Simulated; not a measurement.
# SrWO₄: how far functionals differ on the gap

Scheelite (SrWO₄) (space group I4₁/a, No. 88); a = 5.391 Å and c = 11.893 Å. Every run used the same cell, in the unnamed code. The cell is the measured one.

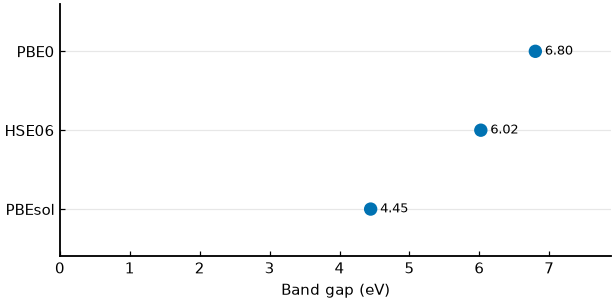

PBEsol gives the smallest gap, 4.45 eV, and PBE0 the largest, 6.80 eV. None of the runs has spin–orbit coupling, which would lower the gaps somewhat.

Unless a measurement is named, the values are calculated.

Wall times in the study that this comes from, which may hold more runs than are used here (unnamed code, PBEsol, SrWO4, 12 atoms, k-mesh 6×6×6, cutoff 420 eV), all on 1 × NVIDIA GB200 with 16 threads of Arm Neoverse V2, shared host:

| run | dense mesh | wall time |
| --- | --- | --- |
| SCF | – | 3 s |
| relaxation of atoms | – | 4.8 s |
| SCF, dense-mesh levels and bands, from a saved state | 8×8×8 | 2.9 s |
| SCF and states at listed k-points, from a saved state | – | 2.8 s |
